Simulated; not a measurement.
# Where Cu_Sr puts its levels in the gap of SrO (Fm-3m)

Wanted: the transition levels of a substitutional impurity in SrO (Fm-3m), from a cell of 54 host atoms with 1 Sr taken out and 1 Cu put in.

Calculated with an electronic-structure code; place-levels on r2SCAN runs: charge-transition levels and formation energies with image-charge correction and potential alignment at the atomic sites; PAW set soft_1.

### 1. Set-up

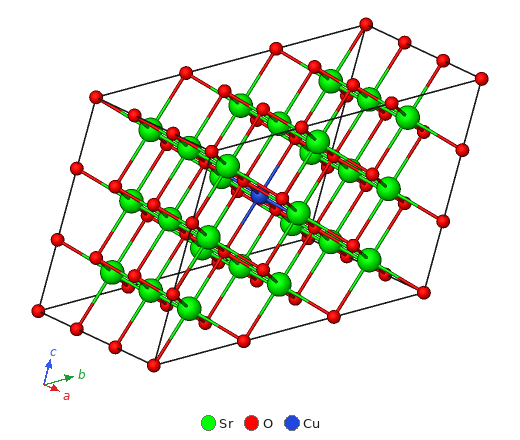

Start, viewed slightly off an axis; strontium green, oxygen red, copper blue. Bonds to atoms that aren't drawn are left out. Some periodic images of atoms are drawn too.

The cell holds 54 atoms: 26 Sr, 27 O and 1 Cu. Cell: a = 10.947 Å, b = 10.947 Å, c = 10.947 Å, α = 60.0°, β = 60.0°, γ = 60.0°. It derives from SrO (space group Fm-3m). Nearest the centre at fractional (0.500, 0.500, 0.500): Cu27 at 0.00 Å, O30 at 2.58 Å, O36 at 2.58 Å, O52 at 2.58 Å, O48 at 2.58 Å, O46 at 2.58 Å, O34 at 2.58 Å, Sr11 at 3.65 Å.

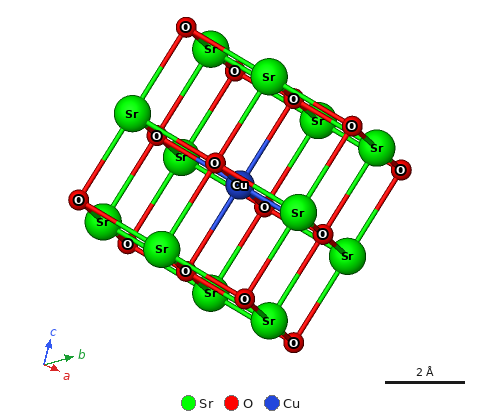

The atoms within 5 Å of the centre.

Screening for the image-charge correction: ε∞ = 3.86, ε0 = 21.43, computed on the host (DFPT, PBEsol, on the r2SCAN cell), and a cell off the functional's own equilibrium shifts the ionic part.

The cell's shortest repeat is 10.9 Å.

### 2. Charge states

A transition level is the Fermi level at which two charge states cost the same, so each charge needs its own total energy, at its own relaxed structure.

Random displacements of about 0.05 Å break the site symmetry at the start, so that the relaxation can reach a distorted minimum if there is one. Forces are taken at one point at (¼, ¼, ¼). The cell holds 1 electron more than the neutral one, with a uniform background that keeps it neutral on the whole.

The sampling was tested on the host first: at the k-points planned (1x1x1 shifted 0.25 0.25 0.25) its energy lies 0.003 eV an atom from the dense-mesh value, under the bound of 0.02 eV set for this test; that bounds the host's error, not the defect's.

One state's input; the others differ in charge, spin, start and seed, and in occupations where the table says so.

Contents of qm1.relax/input.yaml:

```yaml
crystal:
  lattice:
    - [0.0, 7.74040792, 7.74040792]
    - [7.74040792, 0.0, 7.74040792]
    - [7.74040792, 7.74040792, 0.0]
  atoms:
    - { symbol: Sr, position: [0.16666667, 0.16666667, 0.16666667] }
    - { symbol: O, position: [0.0, 0.0, 0.0] }
[... 6 atom lines left out ...]
    - { symbol: Sr, position: [0.16666667, 0.5, 0.5] }
[... 1 atom line left out ...]
    - { symbol: Sr, position: [0.16666667, 0.5, 0.83333333] }
[... 3 atom lines left out ...]
    - { symbol: Sr, position: [0.16666667, 0.83333333, 0.5] }
[... 2 atom lines left out ...]
    - { symbol: O, position: [0.0, 0.66666667, 0.66666667] }
[... 2 atom lines left out ...]
    - { symbol: Sr, position: [0.5, 0.16666667, 0.5] }
[... 1 atom line left out ...]
    - { symbol: Sr, position: [0.5, 0.16666667, 0.83333333] }
[... 1 atom line left out ...]
    - { symbol: Sr, position: [0.5, 0.5, 0.16666667] }
[... 1 atom line left out ...]
    - { symbol: Cu, position: [0.5, 0.5, 0.5] }
[... 1 atom line left out ...]
    - { symbol: Sr, position: [0.5, 0.5, 0.83333333] }
    - { symbol: O, position: [0.33333333, 0.33333333, 0.66666667] }
    - { symbol: Sr, position: [0.5, 0.83333333, 0.16666667] }
[... 1 atom line left out ...]
    - { symbol: Sr, position: [0.5, 0.83333333, 0.5] }
    - { symbol: O, position: [0.33333333, 0.66666667, 0.33333333] }
[... 1 atom line left out ...]
    - { symbol: O, position: [0.33333333, 0.66666667, 0.66666667] }
[... 2 atom lines left out ...]
    - { symbol: Sr, position: [0.83333333, 0.16666667, 0.5] }
[... 3 atom lines left out ...]
    - { symbol: Sr, position: [0.83333333, 0.5, 0.16666667] }
[... 1 atom line left out ...]
    - { symbol: Sr, position: [0.83333333, 0.5, 0.5] }
    - { symbol: O, position: [0.66666667, 0.33333333, 0.33333333] }
[... 1 atom line left out ...]
    - { symbol: O, position: [0.66666667, 0.33333333, 0.66666667] }
[... 3 atom lines left out ...]
    - { symbol: O, position: [0.66666667, 0.66666667, 0.33333333] }
[... 1 atom line left out ...]
    - { symbol: O, position: [0.66666667, 0.66666667, 0.66666667] }
  host:
    repeats: [3, 3, 3]
    atoms:
      - { symbol: Sr, position: [0.5, 0.5, 0.5] }
      - { symbol: O, position: [0.0, 0.0, 0.0] }
total_charge: -1
basis:
  ecutwfc: 500
  xc_grid: 2
hamiltonian:
  xc: r2scan
  pseudopotentials: { kind: paw, paw: { folder: soft_1 } }
kpoints:
  mp_grid: { grid: [1, 1, 1], shift: [0.25, 0.25, 0.25] }
scf:
  occupations: { method: fixed }
  max_iter: 60
output:
  forces: true
  charged_corrections:
    epsilon: 3.86
    static_epsilon: 21.43
    defect_position: [0.5, 0.5, 0.5]
relax:
  f_tol: 0.02
  max_steps: 80
  random_displacement: { amplitude: 0.05, seed: 856 }
checkpoint:
  write: "../qm1.relax.run"
  compress: false
  write_wavefunctions: true
  write_every: 100000
```

Command:

```
$ dft run input.yaml --threads 4 --pin off --max-ram 15073MiB --backend cpu --events-out ev --progress --plain --runs-dir out
```

The relaxed structure is kept and the sampling changed to a 2×2×2 shifted mesh.

The run of this state that the levels use, under r2SCAN:

Contents of qm1.point/input.yaml:

```yaml
crystal:
  checkpoint: "../qm1.relax.run"
  host: checkpoint
total_charge: -1
basis:
  ecutwfc: 500
  xc_grid: 2
hamiltonian:
  xc: r2scan
  pseudopotentials: { kind: paw, paw: { folder: soft_1 } }
kpoints:
  mp_grid: { grid: [2, 2, 2], shift: [0.5, 0.5, 0.5] }
scf:
  occupations: { method: fermi_dirac, width: 0.01 }
  max_iter: 60
output:
  forces: true
  eigenvalues: true
  charged_corrections:
    epsilon: 3.86
    static_epsilon: 21.43
    defect_position: [0.5, 0.5, 0.5]
  eigenstates: { localisation: true }
  populations: true
  band_densities: [{ bands: [v1, v1] }, { bands: [c1, c1] }]
  write_density: true
  write_potential: true
  volumetric_format: npy
checkpoint:
  read: "../qm1.relax.run"
  write: "../qm1.point.run"
  compress: false
  write_wavefunctions: false
  write_every: 100000
```

Relaxations under r2SCAN at one point at (¼, ¼, ¼); times on 4 threads of Arm Neoverse V1, shared host:

| charge | moment (μB) | occupations | outcome | steps | largest displacement against the far atoms (Å) | time |
| --- | --- | --- | --- | --- | --- | --- |
| −1 | 0 | fixed | converged | 12 | 1.08 | 4.9 min |
| 0 | 1 | fixed | converged | 11 | 0.60 | 9.4 min |
| +1 | 0 | fixed | not converged | - | - | 86 s |
| +1 | 0 | fermi-dirac | converged | 14 | 0.74 | 7.5 min |
| +1 | 2 | fixed | converged | 13 | 0.60 | 11 min |

Single points under r2SCAN at a 2×2×2 shifted mesh; times on 4 threads of Arm Neoverse V1, shared host:

| charge | moment (μB) | occupations | outcome | time |
| --- | --- | --- | --- | --- |
| −1 | 0 | fermi-dirac | converged | 2.4 min |
| 0 | 1 | fermi-dirac | converged | 5.2 min |
| +1 | 0 | fermi-dirac | converged | 2.6 min |
| +1 | 2 | fermi-dirac | converged | 5.1 min |

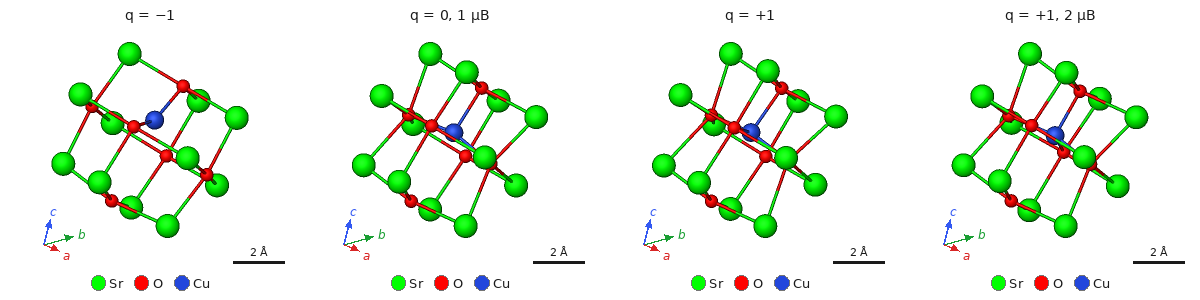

The structures near the centre after relaxation with r2SCAN, by charge.

Distances (Å) from Cu27 to the nearest atoms after relaxation with r2SCAN:

| charge | moment (μB) | 1. | 2. | 3. | 4. | 5. | 6. |
| --- | --- | --- | --- | --- | --- | --- | --- |
| −1 | 0 | O 1.93 | O 1.93 | Sr 2.76 | O 2.96 | O 2.98 | Sr 3.22 |
| 0 | 1 | O 2.01 | O 2.01 | O 2.08 | O 2.80 | O 2.81 | O 3.19 |
| +1 | 0 | O 1.88 | O 1.89 | O 2.10 | O 2.18 | O 3.15 | O 3.16 |
| +1 | 2 | O 2.01 | O 2.01 | O 2.02 | O 2.02 | O 3.15 | O 3.15 |

### 3. place-levels, r2SCAN

A charged cell interacts with its images and the background, and its potential has another zero than the host's. place-levels removes the first by a point-charge model, screened by the static dielectric constant since the ions have relaxed around the charge, and the second by comparing potentials at atoms far from the defect.

The host is a run of the defect-free crystal in the same cutoffs, grids and k-points, so that basis and sampling errors cancel in part in the differences. Its band edges come from a run of the primitive cell that searches the zone for them. Chemical potentials are energies per atom of Sr (fcc) and Cu (fcc), run with the same functional and cutoff.

Contents of levels.point.yaml:

```yaml
host:
  run: host.point.run
  levels_from: { run: edges.point.run }
states: [qm1.point.run, q0_M1.point.run, qp1.point.run, qp1_M2.point.run]
geometry_from:
  qm1.point.run: qm1.relax.run
  q0_M1.point.run: q0_M1.relax.run
  qp1.point.run: qp1.relax_smeared.run
  qp1_M2.point.run: qp1_M2.relax.run
chemical_potentials:
  Sr:
    energy: -3555.131429
    dataset: "<sha256 of the dataset>"
  Cu:
    energy: -6631.253193
    dataset: "<sha256 of the dataset>"
epsilon: 3.86
static_epsilon: 21.43
vertical:
  - { from: qm1.point.run, to: qm1.point_neutral.run }
  - { from: qp1.point.run, to: qp1.point_neutral.run }
  - { from: qp1_M2.point.run, to: qp1_M2.point_neutral.run }
```

Command:

```
$ dft place-levels levels.point.yaml -- --threads 4 --pin off --max-ram 15073MiB
```

Numbers of over 12 decimals in the logs are rounded to 6 here.

Output:

```text
[... repeated set-up lines and file paths are left out, and long positions are rounded to six places ...]
(+1/0) 0.381 eV above the valence edge, 3.418 eV under the conduction edge
(0/-1) 1.129 eV above the valence edge, 2.670 eV under the conduction edge
formation energy of charge +1: +5.747 eV with the Fermi level at the valence edge
formation energy of charge 0: +6.127 eV with the Fermi level at the valence edge
formation energy of charge -1: +7.256 eV with the Fermi level at the valence edge
vertical -1 to 0: no energy, since no alignment is typed
  the change from vertical[0].from (qm1.point.run) to vertical[0].to (qm1.point_neutral.run): by its potential at epsilon 3.86 it stands at 0.491 0.508 0.602, with an rms radius of about 2.9 Å (1.7 1.7 1.6 Å across the planes of the cell's vectors); [...]
vertical +1 to 0: no energy, since no alignment is typed
  the change from vertical[1].from (qp1.point.run) to vertical[1].to (qp1.point_neutral.run): by its potential at epsilon 3.86 it stands at 0.502 0.498 0.567, with an rms radius of about 2.5 Å (1.5 1.5 1.4 Å across the planes of the cell's vectors); [...]
vertical +1 to 0: no energy, since no alignment is typed
  the change from vertical[2].from (qp1_M2.point.run) to vertical[2].to (qp1_M2.point_neutral.run): by its potential at epsilon 3.86 it stands at 0.413 0.587 0.500, with an rms radius of about 2.2 Å (1.2 1.2 1.4 Å across the planes of the cell's vectors); [...]
  edges by r2scan of host.levels_from (edges.point.run), its mesh sampled to repeats of 32.84 Å (the valence edge +0.086 eV and the conduction edge -0.223 eV from those of the host's own run), gap 3.799 eV; the host is sampled to repeats of 21.89 Å
  the defect's cells are sampled to repeats of 21.89 Å, like sampling
  charge +1: -114508.8381 eV with its correction of -0.016 eV, at epsilon 21.43, aligned at sites: -0.1155 eV, mean over 21 atomic sites at or beyond 5.47 Å from the defect at [0.5000, 0.5000, 0.5000], with -0.000000 for the charge's moments and without [...]
  charge 0: +0.000 eV for its dipole among its images, +0.026 omitted
  charge -1: -114492.2968 eV with its correction of +0.255 eV, at epsilon 21.43, aligned at sites: -0.1559 eV, mean over 21 atomic sites at or beyond 5.47 Å from the defect at [0.5000, 0.5000, 0.5000], with +0.000000 for the charge's moments and without [...]
  charge +1: states[2] (qp1.point.run) stands 0.184 eV higher, with a moment of 0.00 μB against 2.00
  of states[3] (qp1_M2.point.run): its alignment with the host at atomic sites is doubtful: the cell is too small to show whether the defect's potential has decayed: take a larger one; [...]
  of states[1] (q0_M1.point.run): its alignment with the host at atomic sites is doubtful: the cell is too small to show whether the defect's potential has decayed: take a larger one; stability_check_not_made
  of states[0] (qm1.point.run): it parts from the run at its places by a charge that spreads by about 1.7 Å along one vector (1.5 Å or more is wide), by its potential at epsilon 3.86, taken for that of held ions (one typed too small widens it), where the cell [...]
  of states[2] (qp1.point.run): its alignment with the host at atomic sites is doubtful: the cell is too small to show whether the defect's potential has decayed: take a larger one
  of vertical[0].from (qm1.point.run): it parts from the run at its places by a charge that spreads by about 1.7 Å along one vector (1.5 Å or more is wide), by its potential at epsilon 3.86, taken for that of held ions (one typed too small widens it), where [...]
  of vertical[0].to (qm1.point_neutral.run): stability_check_not_made
  of vertical[1].to (qp1.point_neutral.run): stability_check_not_made
  of vertical[2].from (qp1_M2.point.run): stability_check_not_made
  of vertical[2].to (qp1_M2.point_neutral.run): stability_check_not_made
```

Elapsed: 0.6 s, on 4 threads of Arm Neoverse V1, shared host.

Levels between the charges placed, in eV above the valence top:

|  | gap (eV) | (+1/0) | (0/−1) |
| --- | --- | --- | --- |
| r2SCAN | 3.80 | 0.38 | 1.13 |

Corrections by state:

| charge | moment (μB) | image terms and alignment (eV) | band filling (eV) | ε used | over the lowest of its charge, as the program ranks them, band filling apart (eV) |
| --- | --- | --- | --- | --- | --- |
| +1 | 2.0 | -0.016 | - | 21.43 | 0.000 |
| 0 | 1.0 | 0.000 | - | - | 0.000 |
| −1 | 0.0 | 0.255 | - | 21.43 | 0.000 |
| +1 | 0.0 | -0.018 | - | 21.43 | 0.184 |

The charged structures listed were also run neutral, and place-levels reads from each pair, by the potential or the spins, how wide the charge is by which they differ; that can be the carrier of either run.

| charge | rms radius (Å) | spread where it is widest against the cell (Å) | wide from (Å) | reading |
| --- | --- | --- | --- | --- |
| +1 | 2.2 | 1.45 | 1.55 | narrow |
| −1 | 2.9 | 1.72 | 1.55 | wide |

The neutral runs of these pairs need not share the spin of the lowest neutral state, and very wide values only mean spread over the cell.

From the program's caveats on the states, each cut to its opening words:

- charge +1 (2 μB), 0 (1 μB), −1, +1: its alignment with the host at atomic sites is doubtful: the cell is too small to show whether the defect's potential has decayed: take a larger one
- charge +1 (2 μB): the far atoms show a dipole or second moment of the defect's charge, for which the correction takes or leaves out 0.055 eV: further moments aren't read, and [...]
- charge +1 (2 μB), 0 (1 μB): flagged: stability check not made
- charge −1: it parts from the run at its places by a charge that spreads by about 1.7 Å along one vector (1.5 Å or more is wide), by its potential at epsilon 3.86, taken [...]

The host's formation energy from the elements is -2.976 eV per atom; it sets how far the chemical potentials can move.

Limit set by the element alone; other compounds of these elements are not counted. Chemical potentials from the elements' reference states: O 0.00 eV, Sr -5.95 eV, Cu 0.00 eV. Formation energy by charge state (O-rich; gap 3.80 eV):

| charge | at valence top (eV) | at conduction bottom (eV) | correction included (eV) |
| --- | --- | --- | --- |
| +1 | -0.20 | 3.59 | -0.02 |
| 0 | 0.18 | 0.18 | 0.00 |
| −1 | 1.30 | -2.49 | 0.26 |

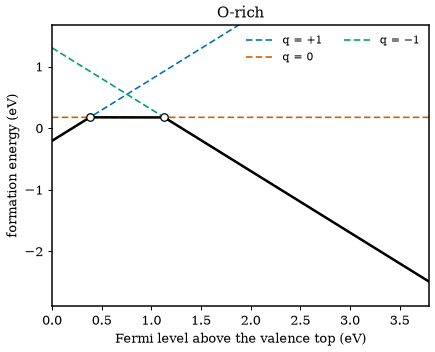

Formation energy against Fermi level; the thick line follows the lowest charge state and circles mark the transition levels.

Limit set by the element alone; other compounds of these elements are not counted. Chemical potentials from the elements' reference states: Sr 0.00 eV, O -5.95 eV, Cu 0.00 eV. Formation energy by charge state (Sr-rich; gap 3.80 eV):

| charge | at valence top (eV) | at conduction bottom (eV) | correction included (eV) |
| --- | --- | --- | --- |
| +1 | 5.75 | 9.55 | -0.02 |
| 0 | 6.13 | 6.13 | 0.00 |
| −1 | 7.26 | 3.46 | 0.26 |

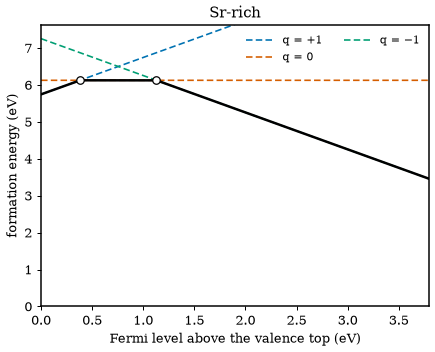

Formation energy against Fermi level; the thick line follows the lowest charge state and circles mark the transition levels.

The charge transition levels (eV, zero at the valence-band top of the host):

|  | conduction bottom | valence top |
| --- | --- | --- |
| Cu_Sr | 3.80 | 0.00 |

|  | level | energy (eV) |
| --- | --- | --- |
| Cu_Sr | (+1/0) | 0.38 |
| Cu_Sr | (0/−1) | 1.13 |

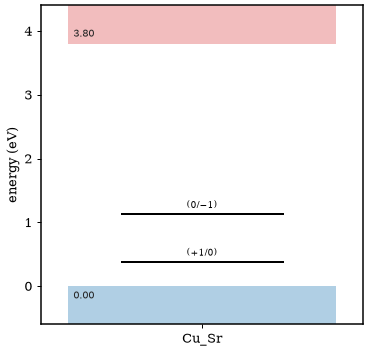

Charge transition levels. Shaded: valence and conduction bands.

### 4. Summary of results

```json
{
  "gap of the host": "3.80 eV (r2SCAN)",
  "level (plus 1/0)": "0.38 eV above the valence top",
  "level (0/minus 1)": "1.13 eV above the valence top",
  "lowest of the charges placed, just above the valence top (0.02 eV)": "+1",
  "lowest of the charges placed, just below the conduction bottom (0.02 eV)": "−1",
  "lowest formation energy at mid-gap of the charges run, O-rich": "-0.59 eV",
  "lowest formation energy at mid-gap of the charges run, Sr-rich": "5.36 eV"
}
```

Of the charges placed (−1, 0 and +1), the lowest changes at 0.38 eV (+1/0) and 1.13 eV (0/−1) above the valence top, in a gap of 3.80 eV. Charges above +1 and below −1 were not placed, so these runs say nothing of levels that involve them. States placed: +1 at 2 μB and 0 μB; 0 at 1 μB; −1 at 0 μB. Other spin states or structures, where not listed, weren't placed. At charge −1 the atom put in ends up to 1.0 Å from its starting place, so the name tells the start alone and the levels can join different sites. Cu is taken at its element; compounds, which aren't counted here, bound the chemical potentials and would shift these formation energies. The program doubts the alignment of potentials for at least one state, a sign that the cell is small. Limits: r2SCAN makes the gap too small and tends to spread out bound carriers; where a gas molecule sets a chemical potential or the host's formation energy, its binding is uncorrected.

[Logs are printed without paths, hosts, clocks, repeated set-up lines and the standing remarks that a program may print on its own settings, such as how far it seeks lower states.]

[Hosts, paths, dates, database ids (printed as entryN), source tags and the programs' standing remarks are cut or masked in the printed files.]

[Where a table of states has a column of steps, it counts the stored structures, which are thinned; the runs took as many ionic steps or more.]

[A defect's name tells the site on which it was built; relaxed atoms can leave that site.]

[For some hosts the program warned that the k-mesh of the response run may be too coarse for force constants and the static dielectric constant; such warnings are not shown here.]
